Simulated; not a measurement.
Run report: Mo₂N, single-point calculation

The run: single-point calculation of Mo₂N (I4₁/amd, 6 atoms in the cell). Method and program: DFT PBEsol, scalar-relativistic, plane waves, PAW, spin-polarised.

The structure derives from an entry of the Crystallography Open Database. Figures and captions count atoms from 1; the log counts them from 0 in places.

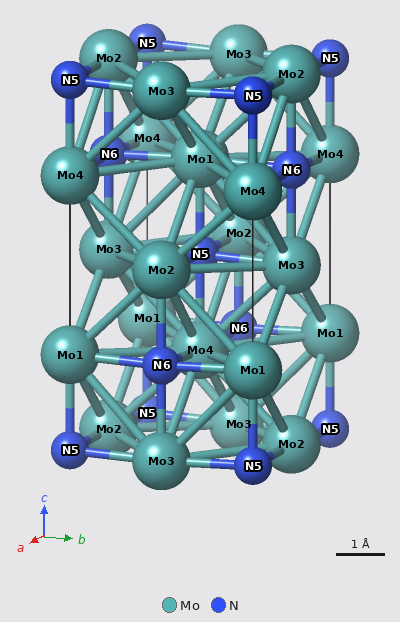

**Figure 1.** The input geometry (ball-and-stick view of the cell 2 times as large as that of the calculation, set on its symmetry axes, seen slightly off an axis; atoms are numbered from 1 in the order of the input). An atom can appear more than once, as a periodic image.

Key numbers

| quantity | value |
| --- | --- |
| outcome | converged |
| space group (tolerance 0.01 Å) | I4₁/amd (141) |
| electrons treated | 66 |
| free energy | −20349.2846 eV |
| Fermi energy | 21.302 eV |
| gap on the k-point mesh | none (metallic) |
| net moment of the cell | 0.00 μB |
| integrated absolute moment | 0.00 μB |
| pressure | 1.24 GPa |
| largest force (length of the vector) | 0.177 eV/Å |
| hardware | 2 threads of Arm Neoverse V1, 24 GiB of memory available, shared host |
| wall time | 14 s (CPU time 26 s) |
| peak memory | 0.43 GiB |

Warnings of the run: some starting moments were not kept.

The input
```yaml
crystal:
  lattice:
    - [-2.1, 2.1, 4.0]
    - [2.1, -2.1, 4.0]
    - [2.1, 2.1, -4.0]
  atoms:
    - { symbol: Mo, position: [0.258, 0.258, 0.0], spin: 1.0 }
    - { symbol: Mo, position: [0.008, 0.508, 0.5], spin: 1.0 }
    - { symbol: Mo, position: [0.492, 0.992, 0.5], spin: 1.0 }
    - { symbol: Mo, position: [0.742, 0.742, 0.0], spin: 1.0 }
    - { symbol: "N", position: [0.0, 0.0, 0.0] }
    - { symbol: "N", position: [0.75, 0.25, 0.5] }
basis:
  ecutwfc: 420
kpoints:
  mp_grid: { grid: [6, 6, 6] }
hamiltonian:
  xc: pbesol
scf:
  occupations: { method: gaussian, width: 0.1 }
  lower_state_search: "off"
output:
  forces: true
  stress: true
  eigenvalues: true
  populations: true
magnetization:
  spin_polarized: true
```

Launched with:
```bash
dft run input.yaml --threads 2 --pin off --max-ram 5120MiB --backend cpu --events-out ev --progress --plain --runs-dir out
```

Log
```
Engine: dft, aarch64-unknown-linux-gnu
Pseudopotentials: kind: paw
Pseudopotential: Mo, paw, valence charge 14, recommended cutoff 420 eV (normal), Mo.paw
Pseudopotential: N, paw, valence charge 5, recommended cutoff 420 eV (normal), N.paw
Functional definition: PBEsol
  exchange = pbesol_x
  correlation = pbesol_c
Crystal: 6 atoms, lattice volume = 70.560 Å³
Basis set: ecut = 420 eV, 1345 PW (Γ), exchange–correlation on 72×72×72 points (8 copies of the dense FFT grid, shifted against one another)
Bands: 42, of which v1, the nominal top of the filled ones, is band 33 counted from 1 (32 counted from 0)
Symmetry: 16 space group operations
Space group: I41/amd (ITA 141), of the structure as read, at distance tolerance 4.1e-5 Å
Magnetic group: BNS 141.551 (UNI 1211), of the structure as read, at distance tolerance 4.1e-5 Å
k-points: 30 of 216
Non-local potential: Mo, projectors of the file, l = 0: 3, l = 1: 2, l = 2: 2, l = 3: 1
Non-local potential: N, projectors of the file, l = 0: 2, l = 1: 2, l = 2: 1
PAW form: soft (Blöchl's): semilocal exchange-correlation on the pseudo side does not see the compensation charge
PAW frozen core: Mo, regenerated for the run's functional, and the local potential with it (the file was generated under x = pbe(κ = 0.804, μ = 0.2195149727645171), c = pbe(β = 0.06672455060314922))
PAW frozen core: N, regenerated for the run's functional, and the local potential with it (the file was generated under x = pbe(κ = 0.804, μ = 0.2195149727645171), c = pbe(β = 0.06672455060314922))
PAW one-centre angular grid: Mo, 590 points (default); XC on 64 Gauss nodes
PAW one-centre angular grid: N, 110 points (default); XC on 64 Gauss nodes
Initial density: superposition of atomic densities (chi_scale 0.1, normalization cell, long waves kept (reshape's long-wave potential 0.00 eV rms))
Starting moments: Σ|m| = 4 μB on 4 of 6 sites
Initial wavefunctions: pseudopotential atomic-orbital guess
Functional: x = pbesol(κ = 0.804, μ = 0.12345679012345678), c = pbesol(β = 0.046)
SCF iter   1: F=—  HF=-20352.479383 eV  |F-HF|=—  |Δ(HF+E_count)|=         —  Δρ=9.39e-2 (↑9.39e-2 ↓5.55e-2)  dr2=1.28e1  dr2_m=1.24e0  M=0.921 μB ∫|m|=0.997 μB  β_m=0.30  ethr=3.10e-3  ⟨swp⟩=5.3  Hψ=9370  notcnv=0
preconditioner: auto → Kerker (q_TF=auto, 2.698 Å⁻¹)  [metal: Δε(μ)=0.015 eV  Ē_g=8.494 eV  σ=0.100 eV  W_gap=0.09  n_scr=22 (ndim 8)  ℏωp=25.8 eV  f_vac=0.000  D(μ)=4.00/eV (n_scr^D=36)]
spin=Collinear: Kerker preconditioning applied to the charge; magnetization (m = ρ↑ − ρ↓) channel mixes plain (no charge-response kernel on spin).
SCF iter   2: F=—  HF=-20350.279126 eV  |F-HF|=—  |Δ(HF+E_count)|=    2.20e0  Δρ=6.06e-2 (↑6.06e-2 ↓3.36e-2)  dr2=4.11e0  dr2_m=6.74e-1  M=0.749 μB ∫|m|=0.818 μB  β_m=0.30  ethr=3.10e-3  ⟨swp⟩=2.0  Hψ=4374  notcnv=0  defer=138
SCF iter   3: F=—  HF=-20349.288783 eV  |F-HF|=—  |Δ(HF+E_count)|=   9.90e-1  Δρ=3.17e-2 (↑3.17e-2 ↓2.67e-2)  dr2=6.26e-1  dr2_m=3.76e-1  M=0.583 μB ∫|m|=0.655 μB  β_m=0.30  ethr=3.10e-3  ⟨swp⟩=2.3  Hψ=3875  notcnv=0  defer=143
SCF iter   4: F=—  HF=-20349.194473 eV  |F-HF|=—  |Δ(HF+E_count)|=   9.43e-2  Δρ=1.93e-2 (↑1.93e-2 ↓1.83e-2)  dr2=5.44e-2  dr2_m=2.13e-1  M=0.467 μB ∫|m|=0.526 μB  β_m=0.30  ethr=9.48e-4  ⟨swp⟩=2.0  Hψ=4299  notcnv=0  defer=138
SCF iter   5: F=—  HF=-20349.225283 eV  |F-HF|=—  |Δ(HF+E_count)|=   3.08e-2  Δρ=1.51e-2 (↑1.31e-2 ↓1.51e-2)  dr2=1.27e-2  dr2_m=1.26e-1  M=0.357 μB ∫|m|=0.410 μB  β_m=0.30  ethr=8.24e-5  ⟨swp⟩=2.0  Hψ=3395  notcnv=0  defer=138
SCF iter   6: F=—  HF=-20349.246642 eV  |F-HF|=—  |Δ(HF+E_count)|=   2.14e-2  Δρ=1.12e-2 (↑1.12e-2 ↓1.03e-2)  dr2=1.63e-3  dr2_m=7.41e-2  M=0.278 μB ∫|m|=0.323 μB  β_m=0.30  ethr=1.92e-5  ⟨swp⟩=2.0  Hψ=4125  notcnv=0  defer=138
SCF iter   7: F=—  HF=-20349.261389 eV  |F-HF|=—  |Δ(HF+E_count)|=   1.47e-2  Δρ=8.28e-3 (↑8.19e-3 ↓8.28e-3)  dr2=6.75e-4  dr2_m=4.37e-2  M=0.217 μB ∫|m|=0.255 μB  β_m=0.30  ethr=2.46e-6  ⟨swp⟩=2.5  Hψ=4159  notcnv=0  defer=138
Mixer restart at iter 7: flushing history
spin-set hold released at iteration 7 (site moments contracting): the magnetisation degrees of freedom join the quasi-Newton model from the next iteration; the mixer history was flushed
SCF iter   8: F=—  HF=-20349.270389 eV  |F-HF|=—  |Δ(HF+E_count)|=   9.00e-3  Δρ=6.36e-3 (↑6.32e-3 ↓6.36e-3)  dr2=3.98e-4  dr2_m=2.59e-2  M=0.170 μB ∫|m|=0.202 μB  β_m=0.65  ethr=1.02e-6  ⟨swp⟩=2.0  Hψ=3274  notcnv=0  defer=138
SCF iter   9: F=—  HF=-20349.284489 eV  |F-HF|=—  |Δ(HF+E_count)|=   1.41e-2  Δρ=4.32e-4 (↑3.93e-4 ↓4.32e-4)  dr2=2.93e-5  dr2_m=1.06e-4  M=0.012 μB ∫|m|=0.019 μB  β_m=0.81  ethr=6.02e-7  ⟨swp⟩=2.8  Hψ=4625  notcnv=0  defer=138
SCF iter  10: F=—  HF=-20349.284597 eV  |F-HF|=—  |Δ(HF+E_count)|=   1.08e-4  Δρ=1.94e-4 (↑1.94e-4 ↓1.17e-4)  dr2=9.58e-6  dr2_m=1.40e-5  M=0.004 μB ∫|m|=0.007 μB  β_m=0.90  ethr=4.44e-8  ⟨swp⟩=2.1  Hψ=4500  notcnv=0  defer=138
SCF iter  11: F=—  HF=-20349.284620 eV  |F-HF|=—  |Δ(HF+E_count)|=   2.34e-5  Δρ=6.59e-5 (↑2.66e-5 ↓6.59e-5)  dr2=6.16e-6  dr2_m=3.90e-7  M=0.000 μB ∫|m|=0.001 μB  β_m=0.79  ethr=1.45e-8  ⟨swp⟩=2.8  Hψ=4599  notcnv=0  defer=138
iter 12 did not close the SCF: its close was put off for a magnetic moment that had not settled (scf_convergence_deferred on its scf_iter line)
SCF iter  12: F=-20349.284619 eV  HF=-20349.284619 eV  |F-HF|=9.76e-9  |Δ(HF+E_count)|=   9.57e-7  Δρ=8.95e-6 (↑8.95e-6 ↓7.75e-6)  dr2=5.39e-8  dr2_m=3.78e-8  M=-0.000 μB ∫|m|=0.000 μB  β_m=0.90  ethr=1.52e-10  ⟨swp⟩=9.0  Hψ=10805  notcnv=0
iter 13 did not close the SCF: its close was put off for a magnetic moment that had not settled (scf_convergence_deferred on its scf_iter line)
SCF iter  13: F=-20349.284619 eV  HF=-20349.284619 eV  |F-HF|=1.68e-9  |Δ(HF+E_count)|=   1.33e-8  Δρ=1.16e-6 (↑1.10e-6 ↓1.16e-6)  dr2=3.17e-9  dr2_m=4.39e-10  M=-0.000 μB ∫|m|=0.000 μB  β_m=0.95  ethr=8.16e-11  ⟨swp⟩=2.0  Hψ=7544  notcnv=0
SCF iter  14: F=-20349.284619 eV  HF=-20349.284619 eV  |F-HF|=1.16e-10  |Δ(HF+E_count)|=  4.69e-10  Δρ=2.84e-7 (↑2.84e-7 ↓2.63e-7)  dr2=1.95e-10  dr2_m=2.34e-11  M=0.000 μB ∫|m|=0.000 μB  ethr=4.81e-12  ⟨swp⟩=1.0  Hψ=5932  notcnv=0
WARN: the starting moments were not kept: the SCF closed with an absolute magnetisation of 6.2e-6 μB, where they sum to 4 μB in size (4 sites). That is at most 0.1 of that sum. Measured as dr2_m measures the in/out step, that magnetisation stands 4.1e-12 eV from none, at or under the dr2_threshold of 1.0e-7 eV: it is no larger than a step whose dr2_m would equal this threshold. The system may hold no moment; this SCF shows only that its start led to no more than that. To try another start: raise the starting moments (crystal.atoms[].spin, magnetization.per_species, magnetization.initial_magnetization, or on a non-collinear deck that types none of these the spinor_matrix: blocks that start its atoms; where the total moment is fixed, keep their sum and leave initial_magnetization as it is; typed ones take the place of any that the run laid by itself, positive ones on a crystal's lanthanoids without a Hubbard term where scf.initial_density.shell_occupations: [] is typed) or, if the notice of its spin-set hold's release reads "site moments contracting" or "site moments show no strong build", lengthen the hold (scf.mixing.spin_hold: { on: { confirm: 4 } }). Each may lead to a state that holds a moment. A second SCF, from the converged charge density, with the starting moments and any scf.initial_density.shell_occupations laid on it anew, would have followed, and was not run: the deck does not ask for one (magnetization.retry_lost_moments is false, the default). To let it run, set magnetization.retry_lost_moments: true and run the deck again, where that key's refused combinations let it; where memory then withholds it, that run's warning says so.
SCF 1 converged in 14 iterations: F = -20349.284619 eV  dr2 = 1.95e-10
  greatest PAW one-centre occupation: 0.999 electrons in one spin orbital (limit 2), on the Mo atom at site 3 (counted from 0), in its partial waves of l = 0
```

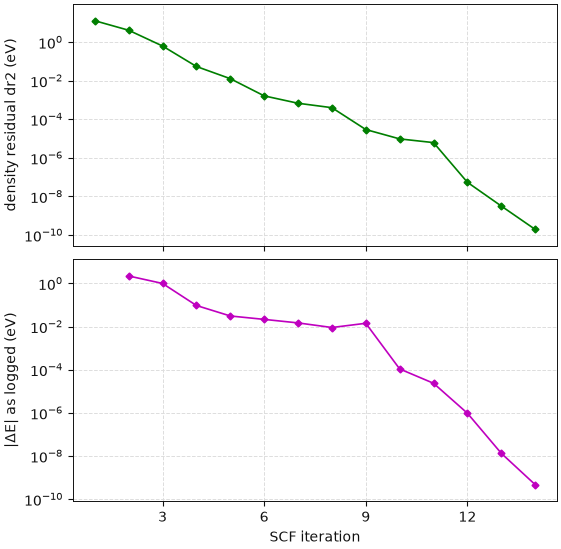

**Figure 2.** Convergence of the self-consistent field: density residual dr2 and size of the energy change against the SCF iteration. The residual falls at every step.

```
SCF converged after 14 iterations
Magnetization: 0.0000 μB (33.0000 up, 33.0000 down)
Absolute magnetization: 0.0000 μB (∫|ρ↑−ρ↓|, with the PAW one-centre terms)
Spin contamination: 0.0000 ħ² per cell (⟨S²⟩ above its minimum at these occupations)
Per-site moments (μB) at R_I (Å): [(-1.6359049141086488e-7, 0.8513999999999999), (-1.6359049137499568e-7, 0.8513999999999999), (-1.6359049137476174e-7, 0.8513999999999999), (-1.635904913469502e-7, 0.8513999999999999), (8.85364333104984e-7, 0.8513999999999999), (8.853643330963969e-7, 0.8513999999999999)]
Free energy (F): -20349.284619 eV
Harris-Foulkes:  -20349.284619 eV  (|F-HF|=1.16e-10)
Internal energy: -20349.267857 eV  (E = F + TS)
E sigma→0 (E₀):  -20349.276238 eV
Entropy (-TS):   -0.016762 eV (-2.794 meV/atom)
Fermi energy:    21.301940 eV
--- Per-component energies (eV) ---
  E_band       = -136.140943
  E_kinetic    = 2035.712767
  E_local      = -3362.653022  (includes V_loc(G=0)·N_el)
  E_nonlocal   = 669.012476
  E_hartree    = 1105.393239
  E_xc         = -851.988416
  E_vxc        = -1070.469711  (∫ρ·V_xc dr)
  E_paw        = -12820.172972  (= ΣΔE_a)
  E_vpaw       = -618.530445  (= ΣTr[D̂ρ^β])
  E_aug_tail   = 0.000451  (compensation charges beyond the density's cutoff)
  E_ewald      = -7125.465775
  E_core_change = 0.893395  (= ΣΔE_core)
  E_smearing   = -0.016762  (= −TS)
  E_closure    = -0.000000  (closes the sum)
  Σ components = -20349.284619   (vs F -20349.284619, Δ=0.00e0)
--- Forces (eV/Å), atoms counted from 1 ---
  atom   1  Mo     0.00000000    -0.00000000     0.17707020
  atom   2  Mo     0.00000000    -0.00000000     0.17707020
  atom   3  Mo     0.00000000     0.00000000    -0.17707020
  atom   4  Mo     0.00000000    -0.00000000    -0.17707020
  atom   5  N      0.00000000     0.00000000     0.00000000
  atom   6  N      0.00000000     0.00000000     0.00000000
  max |Σ_I F_I| component: 2.78e-17 eV/Å
--- Stress (GPa, compression-positive) ---
        1.083463       0.000000       0.000000
        0.000000       1.083463      -0.000000
       -0.000000       0.000000       1.540311
  P = ⅓ Tr σ = 1.2357 GPa (12.357 kbar)
--- Band table (eV; the first three rows and the last of 60) ---
  k-point 0 ↑: bands = ["-40.3056", "-40.0950", "-40.0901", "-40.0606", "-14.9099", "-14.6736", "-14.6736", "-14.6447", "-14.6447", "-14.3707", "-14.3572", "-14.1661", "-14.1661", "-13.9229", "-13.7393", "-13.7393", "3.6312", "4.1489", "14.3349", "15.3323", "15.3323", "15.4777", "15.8115", "15.8292", "15.8292", "16.0095", "16.7697", "19.1586", "19.1586", "19.7321", "20.4814", "20.4814", "20.6771", "20.6771", "21.0411", "21.5979", "23.1174", "23.5603", "23.9549", "24.0406", "24.2909", "24.2909"]
  k-point 1 ↑: bands = ["-40.2782", "-40.1058", "-40.1016", "-40.0656", "-14.8393", "-14.8322", "-14.8242", "-14.5770", "-14.5343", "-14.3929", "-14.2674", "-14.1023", "-14.1010", "-13.9775", "-13.8568", "-13.7427", "4.0191", "4.4726", "13.9773", "14.1629", "14.5918", "14.9986", "15.2245", "15.4937", "16.3512", "16.8092", "17.3632", "18.9073", "19.4285", "19.4377", "19.5483", "20.1705", "20.8224", "21.0219", "21.9709", "22.3633", "22.4924", "23.1758", "23.7321", "23.9015", "24.4561", "24.8856"]
  k-point 2 ↑: bands = ["-40.2111", "-40.1273", "-40.1249", "-40.0879", "-15.0547", "-15.0506", "-14.6456", "-14.5271", "-14.3916", "-14.3582", "-14.3317", "-14.1428", "-13.9788", "-13.9371", "-13.9271", "-13.7508", "4.9017", "5.1774", "12.8353", "12.9530", "13.4780", "13.8295", "14.1326", "14.6712", "17.6123", "17.7957", "18.4909", "18.6996", "18.9460", "19.4859", "19.6581", "20.2743", "20.3054", "21.7722", "22.4522", "22.7375", "22.7745", "22.7820", "23.2640", "24.4280", "24.5760", "25.5743"]
  k-point 29 ↓: bands = ["-40.1860", "-40.1860", "-40.0909", "-40.0909", "-14.9318", "-14.9318", "-14.4644", "-14.4644", "-14.4313", "-14.4313", "-14.3247", "-14.3247", "-14.0284", "-14.0284", "-13.8220", "-13.8220", "3.9497", "3.9497", "14.5830", "14.5830", "15.5295", "15.5295", "16.1852", "16.1852", "16.2956", "16.2956", "17.0834", "17.0834", "17.5291", "17.5291", "21.5161", "21.5161", "21.5330", "21.5330", "21.9704", "21.9704", "23.1938", "23.1938", "24.0076", "24.0076", "24.5332", "24.5332"]
--- Löwdin populations: 6 sites ---
  site symbol       q [e]    m [muB]
     0     Mo     13.6504    -0.0000
     1     Mo     13.6504    -0.0000
     2     Mo     13.6504    -0.0000
     3     Mo     13.6504    -0.0000
     4      N      5.5417     0.0000
     5      N      5.5417     0.0000
  spilling = 0.004771 (of n_electrons = 66.000000)
```

File populations.tsv
```
# site	symbol	l	j	q_up	q_dn
# orbitals = lowdin
# n_electrons = 66.000000
# spilling = 0.004771
0	Mo	0_4S	-	0.973163	0.973163
0	Mo	0_5S	-	0.291084	0.291084
0	Mo	1_4P	-	2.992823	2.992823
0	Mo	2_4D	-	2.568137	2.568137
1	Mo	0_4S	-	0.973163	0.973163
1	Mo	0_5S	-	0.291084	0.291084
1	Mo	1_4P	-	2.992823	2.992823
1	Mo	2_4D	-	2.568137	2.568137
2	Mo	0_4S	-	0.973163	0.973163
2	Mo	0_5S	-	0.291084	0.291084
2	Mo	1_4P	-	2.992823	2.992823
2	Mo	2_4D	-	2.568137	2.568137
3	Mo	0_4S	-	0.973163	0.973163
3	Mo	0_5S	-	0.291084	0.291084
3	Mo	1_4P	-	2.992823	2.992823
3	Mo	2_4D	-	2.568137	2.568137
4	N	0_2S	-	0.725756	0.725756
4	N	1_2P	-	2.045117	2.045116
5	N	0_2S	-	0.725756	0.725756
5	N	1_2P	-	2.045117	2.045116
```

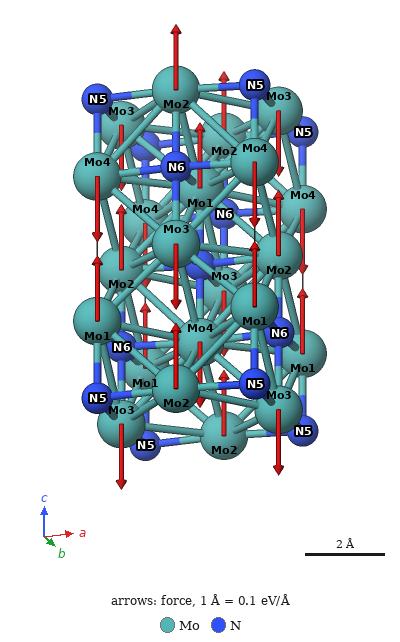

**Figure 3.** Forces on the atoms as red arrows (ball-and-stick view of the cell 2 times as large as that of the calculation, set on its symmetry axes, seen at an oblique angle; atoms are numbered from 1 in the order of the input). The largest act on all 4 Mo atoms (0.18 eV/Å). The geometry is not a stationary point of this energy.

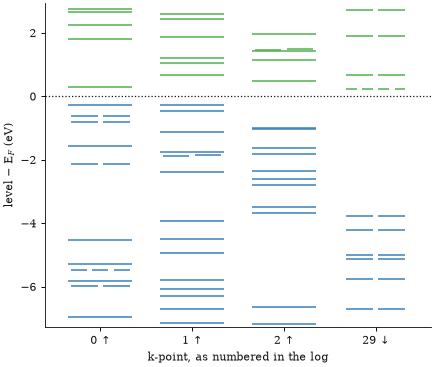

**Figure 4.** Kohn–Sham levels near the Fermi level (dotted) at the few k-points that the log prints; levels within 0.02 eV of each other stand side by side. The system is metallic on the full mesh.
